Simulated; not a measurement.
# Dy3Br: a trial structure relaxed

Where does this trial cell of Dy3Br go when cell and atoms are let free?

Computed with an electronic-structure code (DFT PBE, scalar-relativistic, plane waves, PAW; 4f electrons in the core of a trivalent norm-conserving potential, unless a step's input says otherwise).

**1. The system as given**

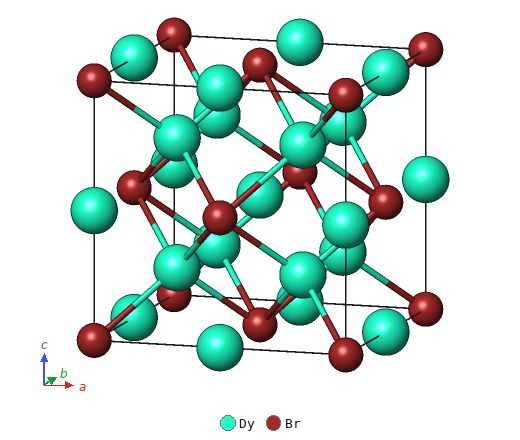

Start, viewed slightly off an axis; dysprosium teal, bromine red. Atoms on the faces are drawn again on the opposite ones. The cell drawn here is the conventional one.

Coordinates:

```xyz
4
Lattice="0.0000 4.0099 4.0099 4.0099 0.0000 4.0099 4.0099 4.0099 0.0000" Properties=species:S:1:pos:R:3 pbc="T T T"
Dy    6.0149    6.0149    6.0149
Dy    4.0099    4.0099    4.0099
Dy    2.0050    2.0050    2.0050
Br    0.0000    0.0000    0.0000
```

Recipe of the guess: species swapped into a database cell of Li3Bi (Fm-3m, No. 225), with Dy on the Li sites and Br on the Bi sites. The dimensions are guesses.

**2. Probe: one point on a coarse mesh**

input.yaml

```yaml
crystal:
  lattice:
    - [0.0, 4.0099291, 4.0099291]
    - [4.0099291, 0.0, 4.0099291]
    - [4.0099291, 4.0099291, 0.0]
  atoms:
    - { symbol: Dy, position: [0.75, 0.75, 0.75] }
    - { symbol: Dy, position: [0.5, 0.5, 0.5] }
    - { symbol: Dy, position: [0.25, 0.25, 0.25] }
    - { symbol: Br, position: [0.0, 0.0, 0.0] }
basis:
  ecutwfc: 630
kpoints:
  mp_grid: { grid: [4, 4, 4] }
hamiltonian:
  xc: pbe
  pseudopotentials:
    kind: paw
    paw: { Dy: "pseudopotentials/pbe/nc/lanthanide_3plus/Dy.nc.paw" }
scf:
  occupations: { method: gaussian, width: 0.1 }
  lower_state_search: "off"
output:
  forces: true
  stress: true
  eigenvalues: true
```

The run is started by

```sh
dft run input.yaml --threads 1 --pin off --max-ram 2560MiB --backend cpu --events-out ev --progress --plain --runs-dir out
```

Log, shortened:

```text
[...]
SCF converged after 10 iterations
Free energy (F): -6326.112265 eV
[...]
E sigma→0 (E₀):  -6326.096487 eV
Entropy (-TS):   -0.031555 eV (-7.889 meV/atom)
Fermi energy:    9.178283 eV
[...]
--- Forces (eV/Å), atoms counted from 1 ---
  atom   1  Dy     0.00000000    -0.00000000    -0.00000000
  atom   2  Dy     0.00000000     0.00000000    -0.00000000
  atom   3  Dy     0.00000000     0.00000000     0.00000000
  atom   4  Br    -0.00000000     0.00000000     0.00000000
[...]
--- Stress (GPa, compression-positive) ---
       -2.375548       0.000000      -0.000000
       -0.000000      -2.375548       0.000000
       -0.000000       0.000000      -2.375548
  P = ⅓ Tr σ = -2.3755 GPa (-23.755 kbar)
--- Band table (eV; the first three rows and the last of 8) ---
  k-point 0: bands = ["-39.1252", "-39.1128", "-38.7012", "-14.8956", "-14.8956", "-14.8956", "-14.8747", "-14.8747", "-14.8747", "-14.4401", "-14.4401", "-14.4401", "-7.1783", "4.3151", "4.3151", "4.3151", "5.1993", "7.9729", "7.9729", "9.4208", "9.4208", "9.4208", "10.4332", "10.4332"]
[...]
```

Run time: 4 s. Hardware: 1 thread of Arm Neoverse V1, shared host; peak memory 0.37 GiB.

The probe gives pressure -2.4 GPa, largest force 0.00 eV/Å, gap on this mesh none (metal). The relaxation goes to the converged mesh at once.

**3. Full relaxation**

input.yaml, as its differences from that of step 2:

```diff
@@ -13,3 +13,3 @@
 kpoints:
-  mp_grid: { grid: [4, 4, 4] }
+  mp_grid: { grid: [10, 10, 10] }
 hamiltonian:
@@ -21,3 +21,2 @@
   occupations: { method: gaussian, width: 0.1 }
-  lower_state_search: "off"
 output:
@@ -26 +25,10 @@
   eigenvalues: true
+  write_density: true
+  write_potential: true
+  elf: true
+  volumetric_format: npy
+relax:
+  adjacent_minimum: "off"
+  f_tol: 0.01
+  max_steps: 80
+  cell: { stress_tol: 0.05 }
```

The run is started by

```sh
dft run input.yaml --threads 1 --pin off --max-ram 2560MiB --backend cpu --events-out ev --progress --plain --runs-dir out
```

Log:

```text
Warning: RAYON_NUM_THREADS=1 ignored (pool sized by the plan → 1); use --threads N
Dy: read from a norm-conserving record beside PAW files; such a site has no one-centre terms, and under a hybrid no exact exchange with its core (scaled_semilocal), whatever hamiltonian.pseudopotentials.frozen_core_exchange says
Engine: dft, aarch64-unknown-linux-gnu
Pseudopotentials: kind: paw
Pseudopotential: Dy, nc, valence charge 11, recommended cutoff 625.861884 eV (normal), <dir>
Pseudopotential: Br, paw, valence charge 7, recommended cutoff 420 eV (normal), Br.paw
Functional definition: PBE
  parameter kappa = 0.804
  parameter beta = 0.06672455060314922
  exchange = pbe_x(kappa = kappa, mu = beta*pi^2/3)
  correlation = pbe_c(beta = beta)
Crystal: 4 atoms, lattice volume = 128.956 Å³
Basis set: ecut = 630 eV, 4645 PW (Γ), exchange–correlation on 96×96×96 points (8 copies of the dense FFT grid, shifted against one another)
Bands: 24, of which v1, the nominal top of the filled ones, is band 20 counted from 1 (19 counted from 0)
Symmetry: 48 space group operations
Space group: Fm-3m (ITA 225), of the structure as read, at distance tolerance 5.1e-5 Å
k-points: 47 of 1000
Non-local potential: Dy, projectors of the file, l = 0: 2, l = 1: 2, l = 2: 2, l = 3: 1
Non-local potential: Br, projectors of the file, l = 0: 2, l = 1: 2, l = 2: 2
PAW form: soft (Blöchl's): semilocal exchange-correlation on the pseudo side does not see the compensation charge
PAW one-centre angular grid: Br, 110 points (default); XC on 64 Gauss nodes
Initial density: superposition of atomic densities (chi_scale 0.1, normalization cell, long waves kept (reshape's long-wave potential 0.00 eV rms))
Initial wavefunctions: pseudopotential atomic-orbital guess
Functional: x = pbe(κ = 0.804, μ = 0.2195149727645171), c = pbe(β = 0.06672455060314922)
SCF iter   1: F=—  HF=-6330.987005 eV  |F-HF|=—  |Δ(HF+E_count)|=         —  Δρ=7.89e-2  dr2=2.80e1  ethr=3.10e-3  ⟨swp⟩=7.9  Hψ=6137  notcnv=0
preconditioner: auto → Kerker (q_TF=auto, 2.245 Å⁻¹)  [metal: Δε(μ)=0.003 eV  Ē_g=3.579 eV  σ=0.100 eV  W_gap=0.02  n_scr=26 (ndim 8)  ℏωp=13.1 eV  f_vac=0.000  D(μ)=10.52/eV (n_scr^D=136)]
SCF iter   2: F=—  HF=-6326.512567 eV  |F-HF|=—  |Δ(HF+E_count)|=    4.47e0  Δρ=1.77e-2  dr2=1.58e0  ethr=3.10e-3  ⟨swp⟩=5.3  Hψ=3295  notcnv=0  defer=1
SCF iter   3: F=—  HF=-6326.166856 eV  |F-HF|=—  |Δ(HF+E_count)|=   3.46e-1  Δρ=8.98e-3  dr2=2.96e-1  ethr=3.10e-3  ⟨swp⟩=3.3  Hψ=2247  notcnv=0
SCF iter   4: F=—  HF=-6326.098599 eV  |F-HF|=—  |Δ(HF+E_count)|=   6.83e-2  Δρ=3.33e-3  dr2=2.61e-2  ethr=7.41e-4  ⟨swp⟩=4.5  Hψ=2404  notcnv=0
SCF iter   5: F=—  HF=-6326.096157 eV  |F-HF|=—  |Δ(HF+E_count)|=   2.44e-3  Δρ=1.02e-3  dr2=2.57e-3  ethr=6.53e-5  ⟨swp⟩=2.7  Hψ=2324  notcnv=0
SCF iter   6: F=—  HF=-6326.095629 eV  |F-HF|=—  |Δ(HF+E_count)|=   5.29e-4  Δρ=1.73e-4  dr2=5.84e-5  ethr=6.42e-6  ⟨swp⟩=3.6  Hψ=2462  notcnv=0
SCF iter   7: F=—  HF=-6326.095524 eV  |F-HF|=—  |Δ(HF+E_count)|=   1.04e-4  Δρ=5.48e-5  dr2=8.51e-6  ethr=1.46e-7  ⟨swp⟩=3.1  Hψ=2396  notcnv=0
SCF iter   8: F=—  HF=-6326.095524 eV  |F-HF|=—  |Δ(HF+E_count)|=   3.07e-7  Δρ=8.75e-6  dr2=1.06e-7  ethr=2.13e-8  ⟨swp⟩=3.2  Hψ=2033  notcnv=0
SCF iter   9: F=-6326.095524 eV  HF=-6326.095524 eV  |F-HF|=6.19e-9  |Δ(HF+E_count)|=   3.46e-8  Δρ=1.59e-6  dr2=8.39e-9  ethr=2.50e-10  ⟨swp⟩=24.1  Hψ=13626  notcnv=0
SCF 1 converged in 9 iterations: F = -6326.095524 eV  dr2 = 8.39e-9
relax step   1: F+E_penalty+E_count = -6326.09552412 eV  Δ(F+E_penalty+E_count) = +0.000e0 eV  max|allowed force component| = 1.099e-17 eV/Å  Δτ_max = 0.0000 Å  P = -2.182 GPa  Ω = 128.956 Å³  (9 SCF iters, dr2 threshold 1.00e-7 eV, accepted)
Crystal: 4 atoms, lattice volume = 121.610 Å³
Basis set: ecut = 630 eV, 4381 PW (Γ), exchange–correlation on 96×96×96 points (8 copies of the dense FFT grid, shifted against one another)
Initial density: handed on by an earlier stage of this run
Initial wavefunctions: those handed on with the density
iter 1 solved again at ethr=3.07e-4 eV; its pass at ethr=3.10e-3 eV (dr2=1.23e-1 eV) is discarded
SCF iter   1: F=—  HF=-6326.195403 eV  |F-HF|=—  |Δ(HF+E_count)|=         —  Δρ=5.27e-3  dr2=1.21e-1  ethr=3.07e-4  ⟨swp⟩=2.0  Hψ=9071  notcnv=0
preconditioner: auto → Kerker (q_TF=auto, 2.267 Å⁻¹)  [metal: Δε(μ)=0.013 eV  Ē_g=3.285 eV  σ=0.100 eV  W_gap=0.08  n_scr=26 (ndim 8)  ℏωp=12.6 eV  f_vac=0.000  D(μ)=7.31/eV (n_scr^D=64)]
SCF iter   2: F=—  HF=-6326.170483 eV  |F-HF|=—  |Δ(HF+E_count)|=   2.49e-2  Δρ=2.74e-3  dr2=3.80e-2  ethr=3.02e-4  ⟨swp⟩=2.0  Hψ=1270  notcnv=0
SCF iter   3: F=—  HF=-6326.162860 eV  |F-HF|=—  |Δ(HF+E_count)|=   7.62e-3  Δρ=1.20e-3  dr2=1.90e-3  ethr=9.50e-5  ⟨swp⟩=3.0  Hψ=1606  notcnv=0
SCF iter   4: F=—  HF=-6326.162939 eV  |F-HF|=—  |Δ(HF+E_count)|=   7.91e-5  Δρ=4.85e-4  dr2=9.09e-4  ethr=4.76e-6  ⟨swp⟩=3.6  Hψ=2786  notcnv=0
SCF iter   5: F=—  HF=-6326.162734 eV  |F-HF|=—  |Δ(HF+E_count)|=   2.05e-4  Δρ=1.33e-4  dr2=6.73e-5  ethr=2.27e-6  ⟨swp⟩=2.3  Hψ=1508  notcnv=0
SCF iter   6: F=—  HF=-6326.162616 eV  |F-HF|=—  |Δ(HF+E_count)|=   1.18e-4  Δρ=3.54e-5  dr2=4.64e-6  ethr=1.68e-7  ⟨swp⟩=2.8  Hψ=2049  notcnv=0
SCF iter   7: F=-6326.162616 eV  HF=-6326.162616 eV  |F-HF|=1.63e-7  |Δ(HF+E_count)|=   3.29e-7  Δρ=7.70e-6  dr2=1.87e-7  ethr=1.00e-9  ⟨swp⟩=21.3  Hψ=15071  notcnv=0
SCF 2 converged in 7 iterations: F = -6326.162616 eV  dr2 = 1.87e-7
relax step   2: F+E_penalty+E_count = -6326.16261573 eV  Δ(F+E_penalty+E_count) = -6.709e-2 eV  max|allowed force component| = 7.026e-17 eV/Å  Δτ_max = 0.0000 Å  P = -0.526 GPa  Ω = 121.610 Å³  energy of the carried Pulay correction = +3.378e-3 eV  (7 SCF iters, dr2 threshold 4.00e-7 eV, accepted)
Crystal: 4 atoms, lattice volume = 119.449 Å³
Basis set: ecut = 630 eV, 4279 PW (Γ), exchange–correlation on 96×96×96 points (8 copies of the dense FFT grid, shifted against one another)
iter 1 solved again at ethr=2.83e-5 eV; its pass at ethr=3.10e-3 eV (dr2=1.13e-2 eV) is discarded
SCF iter   1: F=—  HF=-6326.170098 eV  |F-HF|=—  |Δ(HF+E_count)|=         —  Δρ=1.63e-3  dr2=1.12e-2  ethr=2.83e-5  ⟨swp⟩=3.1  Hψ=8434  notcnv=0
preconditioner: auto → Kerker (q_TF=auto, 2.274 Å⁻¹)  [metal: Δε(μ)=0.007 eV  Ē_g=3.408 eV  σ=0.100 eV  W_gap=0.04  n_scr=26 (ndim 8)  ℏωp=12.7 eV  f_vac=0.000  D(μ)=7.04/eV (n_scr^D=64)]
SCF iter   2: F=—  HF=-6326.167810 eV  |F-HF|=—  |Δ(HF+E_count)|=   2.29e-3  Δρ=8.54e-4  dr2=3.57e-3  ethr=2.81e-5  ⟨swp⟩=2.0  Hψ=1230  notcnv=0
SCF iter   3: F=—  HF=-6326.167031 eV  |F-HF|=—  |Δ(HF+E_count)|=   7.79e-4  Δρ=3.48e-4  dr2=1.53e-4  ethr=8.93e-6  ⟨swp⟩=2.8  Hψ=1659  notcnv=0
SCF iter   4: F=—  HF=-6326.166932 eV  |F-HF|=—  |Δ(HF+E_count)|=   9.83e-5  Δρ=1.28e-4  dr2=6.72e-5  ethr=3.83e-7  ⟨swp⟩=3.1  Hψ=2248  notcnv=0
SCF iter   5: F=—  HF=-6326.166917 eV  |F-HF|=—  |Δ(HF+E_count)|=   1.56e-5  Δρ=2.70e-5  dr2=2.15e-6  ethr=1.68e-7  ⟨swp⟩=2.6  Hψ=1628  notcnv=0
SCF iter   6: F=-6326.166916 eV  HF=-6326.166916 eV  |F-HF|=2.09e-8  |Δ(HF+E_count)|=   4.72e-7  Δρ=4.48e-6  dr2=4.26e-8  ethr=1.00e-9  ⟨swp⟩=23.1  Hψ=14165  notcnv=0
SCF 3 converged in 6 iterations: F = -6326.166916 eV  dr2 = 4.26e-8
relax step   3: F+E_penalty+E_count = -6326.16691641 eV  Δ(F+E_penalty+E_count) = -4.301e-3 eV  max|allowed force component| = 5.320e-17 eV/Å  Δτ_max = 0.0000 Å  P = +0.049 GPa  Ω = 119.449 Å³  energy of the carried Pulay correction = +4.410e-3 eV  (6 SCF iters, dr2 threshold 4.00e-7 eV, accepted)
Initial wavefunctions: pseudopotential atomic-orbital guess (no wavefunctions were taken with the density)
iter 1 solved again at ethr=3.65e-7 eV; its pass at ethr=3.10e-3 eV (dr2=1.46e-4 eV) is discarded
SCF iter   1: F=—  HF=-6326.164413 eV  |F-HF|=—  |Δ(HF+E_count)|=         —  Δρ=1.32e-4  dr2=1.59e-6  ethr=3.65e-7  ⟨swp⟩=6.6  Hψ=11482  notcnv=0
preconditioner: auto → Kerker (q_TF=auto, 2.274 Å⁻¹)  [metal: Δε(μ)=0.004 eV  Ē_g=3.442 eV  σ=0.100 eV  W_gap=0.02  n_scr=26 (ndim 8)  ℏωp=12.7 eV  f_vac=0.000  D(μ)=6.97/eV (n_scr^D=64)]
SCF iter   2: F=—  HF=-6326.164317 eV  |F-HF|=—  |Δ(HF+E_count)|=   9.61e-5  Δρ=6.82e-5  dr2=3.98e-7  ethr=3.98e-9  ⟨swp⟩=3.3  Hψ=2637  notcnv=0
SCF iter   3: F=—  HF=-6326.164319 eV  |F-HF|=—  |Δ(HF+E_count)|=   1.51e-6  Δρ=2.10e-6  dr2=2.37e-9  ethr=9.96e-10  ⟨swp⟩=2.4  Hψ=2234  notcnv=0
SCF iter   4: F=—  HF=-6326.164319 eV  |F-HF|=—  |Δ(HF+E_count)|=  4.48e-10  Δρ=4.75e-7  dr2=3.57e-10  ethr=5.94e-12  ⟨swp⟩=4.2  Hψ=2667  notcnv=0
SCF iter   5: F=—  HF=-6326.164319 eV  |F-HF|=—  |Δ(HF+E_count)|=  6.37e-11  Δρ=1.59e-7  dr2=4.37e-11  ethr=1.00e-12  ⟨swp⟩=3.3  Hψ=2154  notcnv=0
SCF iter   6: F=-6326.164319 eV  HF=-6326.164319 eV  |F-HF|=9.09e-13  |Δ(HF+E_count)|=  9.09e-13  Δρ=2.33e-8  dr2=1.04e-12  ethr=1.00e-12  ⟨swp⟩=12.1  Hψ=8070  notcnv=0
SCF 4 converged in 6 iterations: F = -6326.164319 eV  dr2 = 1.04e-12
relax step   4: F+E_penalty+E_count = -6326.16431866 eV  Δ(F+E_penalty+E_count) = +2.598e-3 eV  max|allowed force component| = 4.973e-17 eV/Å  Δτ_max = 0.0000 Å  P = -0.007 GPa  Ω = 119.449 Å³  stress off target by 6.58e-3 GPa  SCF on the basis re-selected at this cell (its energy is not comparable with the rows above)  (6 SCF iters)
basis re-selected at this cell: Δ(F+E_penalty+E_count) = +2.598e-3 eV, ΔP = -0.056 GPa vs the last step (what re-selecting the basis moved, of the pressure what is left beyond the Pulay correction that the steps carried, after the strain that the cell walked since its last selection, with what the two solves' SCF thresholds leave and, on support functions, any second-order correction that the steps lacked; it is no measure of the basis error at this ecutwfc). This SCF's stress stands 6.58e-3 GPa from its target on what of the cell is left free (relax.cell.stress_tol is 5.00e-2 GPa) and its largest allowed force component is 4.97e-17 eV/Å (relax.f_tol is 1.00e-2 eV/Å): within both
SCF converged after 6 iterations
Free energy (F): -6326.164319 eV
Harris-Foulkes:  -6326.164319 eV  (|F-HF|=9.09e-13)
Internal energy: -6326.129447 eV  (E = F + TS)
E sigma→0 (E₀):  -6326.146883 eV
Entropy (-TS):   -0.034871 eV (-8.718 meV/atom)
Fermi energy:    10.069446 eV
--- Per-component energies (eV) ---
  E_band       = -385.035997
  E_kinetic    = 993.977212
  E_local      = -1870.252985  (includes V_loc(G=0)·N_el)
  E_nonlocal   = 142.221114
  E_hartree    = 531.843031
  E_xc         = -1154.783741
  E_vxc        = -702.598751  (∫ρ·V_xc dr)
  E_paw        = -2247.117202  (= ΣΔE_a)
  E_vpaw       = -12.068626  (= ΣTr[D̂ρ^β])
  E_aug_tail   = 0.000000  (compensation charges beyond the density's cutoff)
  E_ewald      = -2722.016877
  E_smearing   = -0.034871  (= −TS)
  E_closure    = -0.000000  (closes the sum)
  Σ components = -6326.164319   (vs F -6326.164319, Δ=0.00e0)
--- Forces (eV/Å), atoms counted from 1 ---
  atom   1  Dy     0.00000000     0.00000000     0.00000000
  atom   2  Dy     0.00000000    -0.00000000    -0.00000000
  atom   3  Dy    -0.00000000    -0.00000000    -0.00000000
  atom   4  Br     0.00000000     0.00000000     0.00000000
  max |Σ_I F_I| component: 4.63e-18 eV/Å
--- Stress (GPa, compression-positive) ---
       -0.006576       0.000000       0.000000
        0.000000      -0.006576       0.000000
        0.000000       0.000000      -0.006576
  P = ⅓ Tr σ = -0.0066 GPa (-0.066 kbar)
--- Band table (eV; the first three rows and the last of 47) ---
  k-point 0: bands = ["-37.9870", "-37.9651", "-37.6880", "-13.8150", "-13.8150", "-13.8150", "-13.7979", "-13.7979", "-13.7979", "-13.3935", "-13.3935", "-13.3935", "-6.5174", "4.9472", "4.9472", "4.9472", "6.1015", "8.6826", "8.6826", "10.3622", "10.3622", "10.3622", "11.5487", "11.5487"]
  k-point 1: bands = ["-37.9861", "-37.9655", "-37.6886", "-13.8476", "-13.8328", "-13.8328", "-13.7824", "-13.7824", "-13.7597", "-13.4009", "-13.3912", "-13.3912", "-6.5118", "4.7911", "4.9436", "4.9436", "6.4065", "8.7786", "8.7786", "10.1828", "10.3284", "10.3284", "11.3844", "11.5398"]
  k-point 2: bands = ["-37.9838", "-37.9665", "-37.6899", "-13.8715", "-13.8560", "-13.8560", "-13.7652", "-13.7652", "-13.7248", "-13.4161", "-13.3851", "-13.3851", "-6.4975", "4.5642", "4.9356", "4.9356", "7.0412", "9.0481", "9.0481", "9.8220", "10.2575", "10.2575", "10.9751", "11.4969"]
  k-point 46: bands = ["-37.9732", "-37.9717", "-37.6956", "-13.9914", "-13.9010", "-13.8226", "-13.8166", "-13.6686", "-13.6642", "-13.4314", "-13.3861", "-13.3533", "-6.4531", "4.5821", "4.7940", "4.9927", "8.1737", "8.7446", "9.3682", "10.0920", "10.4357", "10.5464", "10.9840", "11.1939"]
--- Relaxed structure (3 steps of the walk, 3 accepted, 1 SCFs on fresh bases) ---
  F+E_penalty+E_count = -6326.16431866 eV   max|allowed force component| = 4.973e-17 eV/Å   (the final SCF, on the basis selected at the relaxed cell)
  cell:  # Å, volume = 119.4493 Å³
    - [1.1838778457680847e-33, 3.9088694111863465, 3.9088694111863465]
    - [3.9088694111863465, 3.0253771445317566e-33, 3.9088694111863465]
    - [3.9088694111863465, 3.9088694111863465, 1.2157239209736824e-33]
  atoms:
    - { symbol: Dy, position: [0.7500000000000001, 0.7500000000000001, 0.7500000000000001] }
    - { symbol: Dy, position: [0.5, 0.5, 0.5] }
    - { symbol: Dy, position: [0.25, 0.25, 0.25] }
    - { symbol: Br, position: [2.379406794687304e-34, -1.7452735428802402e-34, -2.83249312696957e-34] }
```

Run time: 80 s. Hardware: 1 thread of Arm Neoverse V1, shared host; peak memory 0.53 GiB.

The steps of the relaxation:

```csv
step,E - E(step 1) (eV/cell),largest force component (eV/Å),pressure (GPa),volume (Å³)
1,0.0000,0.0000,-2.18,128.96
2,-0.0671,0.0000,-0.53,121.61
3,-0.0714,0.0000,0.05,119.45
4,-0.0688,0.0000,-0.01,119.45
```

Step 1 is the start. Step 4 repeats the geometry before it on a plane-wave basis chosen anew for that cell, so its energy need not be comparable with the rows above.

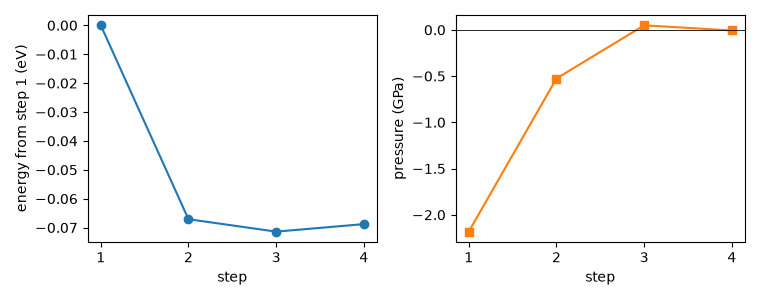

Energy and pressure along the relaxation.

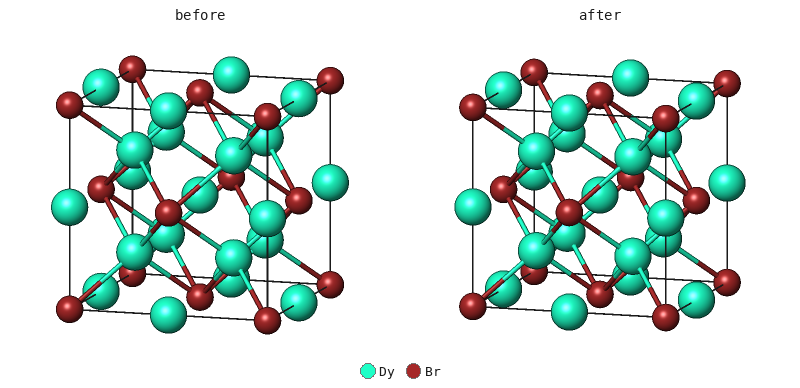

The structure before (left) and after (right) the relaxation, drawn at the same scale.

Lengths and angles in the start's conventional setting:

|  | before | after | change |
| --- | --- | --- | --- |
| a (Å) | 8.020 | 7.818 | -2.5 % |
| b (Å) | 8.020 | 7.818 | -2.5 % |
| c (Å) | 8.020 | 7.818 | -2.5 % |
| volume (Å³/atom) | 32.24 | 29.86 | -7.4 % |
| shortest distance (Å) | 3.473 | 3.385 | -2.5 % |
| space group (0.01 Å) | Fm-3m | Fm-3m | same |

The run keeps the 48 symmetry operations of the start, so it could not have lowered the symmetry.

Axes a, b and c in the maps are those of this run's conventional cell (a, b, c = 7.818, 7.818, 7.818 Å).

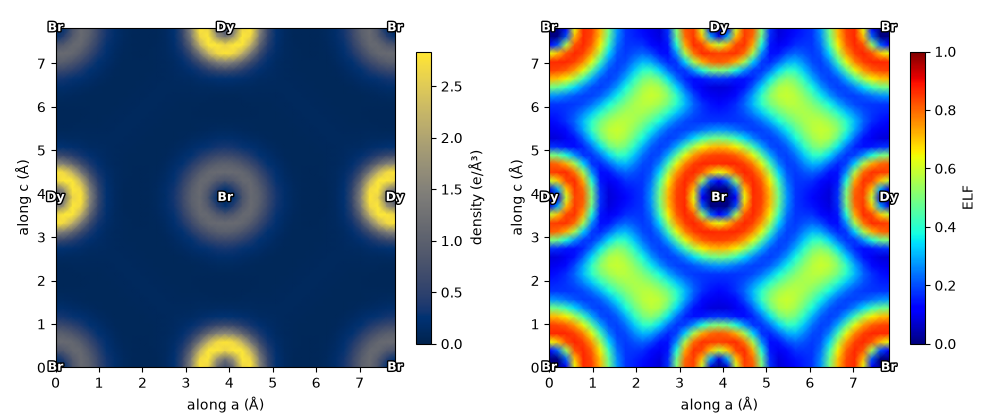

Density (left) and ELF (right) in a lattice plane of the grid's cell (edges 7.82 and 7.82 Å, at 0.000 of the third edge), which holds Dy and Br. Only atoms in the plane are labelled. Both are smooth fields of the valence electrons: close to the nuclei they are not physical.

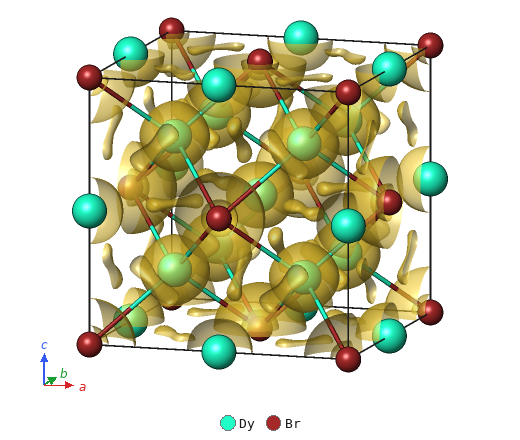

Surface of ELF = 0.53, drawn in one cell.

The highest ELF values outside the cores: 0.87 in the shell around Br, 0.8 Å from Br; 0.59 between the atoms, 2.0 Å from Dy.

(Part 1 of 2 ends here.)
